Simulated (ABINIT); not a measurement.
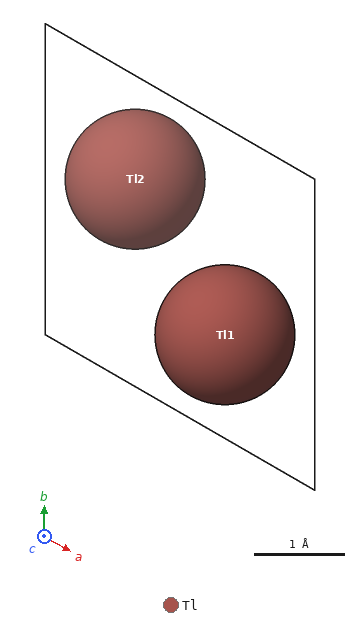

Fig. 1: The structure (spheres-only view of the cell of the calculation, along the c axis; atoms are numbered from 1 in the order of the input). An atom can appear more than once, as a periodic image.

# Run report: Tl, positron calculation (part 1 of 2)

The run: positron calculation of Tl (2 atoms in the cell). Method and program: Kohn-Sham DFT of a periodic cell, PBEsol, JTH PAW PBE v2.0, no spin polarisation (ABINIT 10.8.3).

The structure derives from an entry of the Crystallography Open Database.

### Input
```
# Datasets
ndtset 2

# Pseudopotentials
pp_dirpath "./"
pseudos "Tl.GGA_PBE-JTH.xml"

# Structure
acell 6.5308934867 6.5308934867 10.4407368386
rprim
     1.0000000000     0.0000000000     0.0000000000
    -0.5000000000     0.8660254038     0.0000000000
     0.0000000000     0.0000000000     1.0000000000
ntypat 1
znucl 81
natom 2
typat 1 1
xred
            2/3            1/3            3/4
            1/3            2/3            1/4

# Plane-wave basis
ecut 517.016339 eV
pawecutdg 38.0

# Exchange and correlation
ixc -116133

# SCF cycle
nstep 80

# Output
iomode 3
prteig 0
prtebands 0
prtwf 0

# Dataset 1: electrons
kptopt1 1
ngkpt1 6 6 4
nshiftk1 1
shiftk1 0.0 0.0 0.0
nband1 17
occopt1 4
tsmear1 0.136 eV
tolvrs1 1.0e-10
prtden1 1

# Dataset 2: positron in the electrons' density
positron2 1
ixcpositron2 31
getden2 1
kptopt2 0
nkpt2 1
kpt2 0.0 0.0 0.0
nband2 1
occopt2 2
occ2 1.0
posocc2 1.0
toldfe2 1.0e-7
nline2 10
nnsclo2 2
optforces2 0
optstress2 0
prtden2 0
```

Command:
```bash
abinit run.abi > log 2>&1
```

### Log
```
.Version 10.8.3 of ABINIT
 DATASET    1 : space group P6_3/m m c (#194); Bravais hP (primitive hexag.)
================================================================================
 Values of the parameters that define the memory need for DATASET  1.
     intxc =       0    ionmov =       0      iscf =      17    lmnmax =      18
     lnmax =       6     mgfft =      45  mpssoang =       3    mqgrid =    3001
     natom =       2  nloc_mem =       2    nspden =       1   nspinor =       1
    nsppol =       1      nsym =      24    n1xccc =       1    ntypat =       1
    occopt =       4   xclevel =       2
       mpw =        1546          nfft =       32805          nkpt =          21
 PAW method is used; the additional fine FFT grid is defined by:
   mgfftf=        60    nfftf =     96000
================================================================================
================================================================================

 DATASET    2 : space group P6_3/m m c (#194); Bravais hP (primitive hexag.)
================================================================================
 Values of the parameters that define the memory need for DATASET  2.
     intxc =       0    ionmov =       0      iscf =      17    lmnmax =      18
     lnmax =       6     mgfft =      45  mpssoang =       3    mqgrid =    3001
     natom =       2  nloc_mem =       2    nspden =       1   nspinor =       1
    nsppol =       1      nsym =      24    n1xccc =       1    ntypat =       1
    occopt =       2   xclevel =       2
       mpw =         773          nfft =       32805          nkpt =           1
 PAW method is used; the additional fine FFT grid is defined by:
   mgfftf=        60    nfftf =     96000
================================================================================
================================================================================

--------------------------------------------------------------------------------
------------- Echo of variables that govern the present computation ------------
--------------------------------------------------------------------------------
 -outvars: echo values of preprocessed input variables --------
            acell      6.5308934867E+00  6.5308934867E+00  1.0440736839E+01 Bohr
              amu      2.04383300E+02
             ecut      1.90000000E+01 Hartree
           getden1          0
           getden2          1
              ixc     -116133
      ixcpositron1          1
      ixcpositron2         31
           jdtset        1    2
           kptopt1          1
           kptopt2          0
         kptrlatt        6    0    0      0    6    0      0    0    4
          kptrlen1     3.91853609E+01
          kptrlen2     3.00000000E+01
            natom           2
            nband1         17
            nband2          1
           ndtset           2
            ngfft          27      27      45
          ngfftdg          40      40      60
             nkpt1         21
             nkpt2          1
            nline1          4
            nline2         10
           nnsclo1          0
           nnsclo2          2
            nstep          80
             nsym          24
           ntypat           1
           occopt1          4
           occopt2          2
        optforces1          2
        optforces2          0
        optstress1          1
        optstress2          0
        pawecutdg      3.80000000E+01 Hartree
         positron1          0
         positron2          1
           prtden1          1
           prtden2          0
        prtebands           0
           prteig           0
            prtwf           0
            rprim      1.0000000000E+00  0.0000000000E+00  0.0000000000E+00
                      -5.0000000000E-01  8.6602540380E-01  0.0000000000E+00
                       0.0000000000E+00  0.0000000000E+00  1.0000000000E+00
           shiftk1     0.00000000E+00  0.00000000E+00  0.00000000E+00
           shiftk2     5.00000000E-01  5.00000000E-01  5.00000000E-01
          spgroup         194
           toldfe1     0.00000000E+00 Hartree
           toldfe2     1.00000000E-07 Hartree
           tolvrs1     1.00000000E-10
           tolvrs2     0.00000000E+00
           tsmear1     4.99790782E-03 Hartree
           tsmear2     1.00000000E-02 Hartree
            typat      1  1
           useylm           1
           xangst      1.7279999988E+00  9.9766126450E-01  4.1437499972E+00
                      -2.9895073548E-16  1.9953225290E+00  1.3812499991E+00
            xcart      3.2654467433E+00  1.8853065563E+00  7.8305526290E+00
                      -5.6493501519E-16  3.7706131127E+00  2.6101842096E+00
             xred      6.6666666667E-01  3.3333333333E-01  7.5000000000E-01
                       3.3333333333E-01  6.6666666667E-01  2.5000000000E-01
            znucl       81.00000

================================================================================

 chkinp: Checking input parameters for consistency, jdtset=   1.

 chkinp: Checking input parameters for consistency, jdtset=   2.

================================================================================
== DATASET  1 ==================================================================

--- !DatasetInfo
iteration_state: {dtset: 1, }
dimensions: {natom: 2, nkpt: 21, mband: 17, nsppol: 1, nspinor: 1, nspden: 1, mpw: 1546, }
cutoff_energies: {ecut:  19.0, pawecutdg:  38.0, }
electrons: {nelect:   2.60000000E+01, charge:   0.00000000E+00, occopt:   4.00000000E+00, tsmear:   4.99790782E-03, }
meta: {optdriver: 0, ionmov: 0, optcell: 0, iscf: 17, paral_kgb: 0, }
...

 Real(R)+Recip(G) space primitive vectors, cartesian coordinates (Bohr,Bohr^-1):
 R(1)=  6.5308935  0.0000000  0.0000000  G(1)=  0.1531184  0.0884030  0.0000000
 R(2)= -3.2654467  5.6559197  0.0000000  G(2)=  0.0000000  0.1768059  0.0000000
 R(3)=  0.0000000  0.0000000 10.4407368  G(3)=  0.0000000  0.0000000  0.0957787
 Unit cell volume ucvol=  3.8566212E+02 bohr^3
 Angles (23,13,12)=  9.00000000E+01  9.00000000E+01  1.20000000E+02 degrees

 Coarse grid specifications (used for wave-functions):

 getcut: wavevector=  0.0000  0.0000  0.0000  ngfft=  27  27  45
         ecut(hartree)=     19.000   => boxcut(ratio)=   2.03089

 Fine grid specifications (used for densities):

 getcut: wavevector=  0.0000  0.0000  0.0000  ngfft=  40  40  60
         ecut(hartree)=     38.000   => boxcut(ratio)=   2.07092

--- Pseudopotential description ------------------------------------------------
- pspini: atom type   1  psp file is ./Tl.GGA_PBE-JTH.xml
 Pseudopotential format is: paw10
 basis_size (lnmax)=  6 (lmn_size= 18), orbitals=   0   0   1   1   2   2
 Spheres core radius: rc_sph= 2.41559714
 Shapefunction is BESSEL type: shapef(r,l)=aa(1,l)*jl(q(1,l)*r)+aa(2,l)*jl(q(2,l)*r)
 Radius for shape functions =  2.01775809
 Compensation charge density is not taken into account in XC energy/potential

   1.17791908E+03                                ecore*ucvol(ha*bohr**3)
--------------------------------------------------------------------------------

================================================================================

--- !BeginCycle
iteration_state: {dtset: 1, }
solver: {iscf: 17, nstep: 80, nline: 4, wfoptalg: 10, }
tolerances: {tolvrs: 1.00E-10, }
...

     iter   Etot(hartree)      deltaE(h)  residm     nres2
 ETOT  1  -101.33828160580    -1.013E+02 1.487E+00 2.080E+00
 ETOT  2  -102.53668630585    -1.198E+00 1.607E-01 7.481E-01
 ETOT  3  -102.53927971585    -2.593E-03 2.178E-02 1.293E-01
 ETOT  4  -102.53988252260    -6.028E-04 4.094E-03 2.705E-02
 ETOT  5  -102.53994702077    -6.450E-05 4.761E-03 3.063E-03
 ETOT  6  -102.53995279438    -5.774E-06 8.011E-04 8.363E-04
 ETOT  7  -102.53995257087     2.235E-07 1.555E-03 2.263E-05
 ETOT  8  -102.53995282650    -2.556E-07 3.338E-04 3.413E-06
 ETOT  9  -102.53995288011    -5.361E-08 5.555E-04 1.641E-06
 ETOT 10  -102.53995288528    -5.167E-09 1.095E-04 7.202E-08
 ETOT 11  -102.53995288732    -2.041E-09 1.727E-04 2.262E-08
 ETOT 12  -102.53995288756    -2.415E-10 7.631E-05 6.992E-10
 ETOT 13  -102.53995288766    -9.732E-11 5.752E-05 2.774E-11

 At SCF step   13       nres2   =  2.77E-11 < tolvrs=  1.00E-10 =>converged.

 Cartesian components of stress tensor (hartree/bohr^3)
  sigma(1 1)=  7.11529606E-05  sigma(3 2)=  0.00000000E+00
  sigma(2 2)=  7.11529603E-05  sigma(3 1)=  0.00000000E+00
  sigma(3 3)= -1.82020610E-05  sigma(2 1)=  0.00000000E+00

--- !ResultsGS
iteration_state: {dtset: 1, }
comment   : Summary of ground state results
lattice_vectors:
- [  6.5308935,   0.0000000,   0.0000000, ]
- [ -3.2654467,   5.6559197,   0.0000000, ]
- [  0.0000000,   0.0000000,  10.4407368, ]
lattice_lengths: [   6.53089,    6.53089,   10.44074, ]
lattice_angles: [ 90.000,  90.000, 120.000, ] # degrees, (23, 13, 12)
lattice_volume:   3.8566212E+02
convergence: {deltae: -9.732E-11, res2:  2.774E-11, residm:  5.752E-05, diffor: null, }
etotal    :  -1.02539953E+02
entropy   :   0.00000000E+00
fermie    :   2.37185418E-01
cartesian_stress_tensor: # hartree/bohr^3
- [  7.11529606E-05,   0.00000000E+00,   0.00000000E+00, ]
- [  0.00000000E+00,   7.11529603E-05,   0.00000000E+00, ]
- [  0.00000000E+00,   0.00000000E+00,  -1.82020610E-05, ]
pressure_GPa:  -1.2171E+00
xred      :
- [  6.6667E-01,   3.3333E-01,   7.5000E-01, Tl]
- [  3.3333E-01,   6.6667E-01,   2.5000E-01, Tl]
cartesian_forces: # hartree/bohr
- [  1.03073386E-29,  -1.78528342E-29,   1.00741409E-31, ]
- [ -1.03073386E-29,   1.78528342E-29,  -1.00741409E-31, ]
force_length_stats: {min:   2.06149234E-29, max:   2.06149234E-29, mean:   2.06149234E-29, }
...

 Integrated electronic density in atomic spheres:
 ------------------------------------------------
 Atom  Sphere_radius  Integrated_density
    1        2.41560         10.72381178
    2        2.41560         10.72381178

================================================================================

 ----iterations are completed or convergence reached----

 Mean square residual over all n,k,spin=   40.345E-08; max=  57.524E-06
 reduced coordinates (array xred) for    2 atoms
       0.666666666667      0.333333333333      0.750000000000
       0.333333333333      0.666666666667      0.250000000000
 rms dE/dt=  9.5201E-29; max dE/dt=  1.3463E-28; dE/dt below (all hartree)
    1       0.000000000000      0.000000000000     -0.000000000000
    2       0.000000000000     -0.000000000000      0.000000000000
```
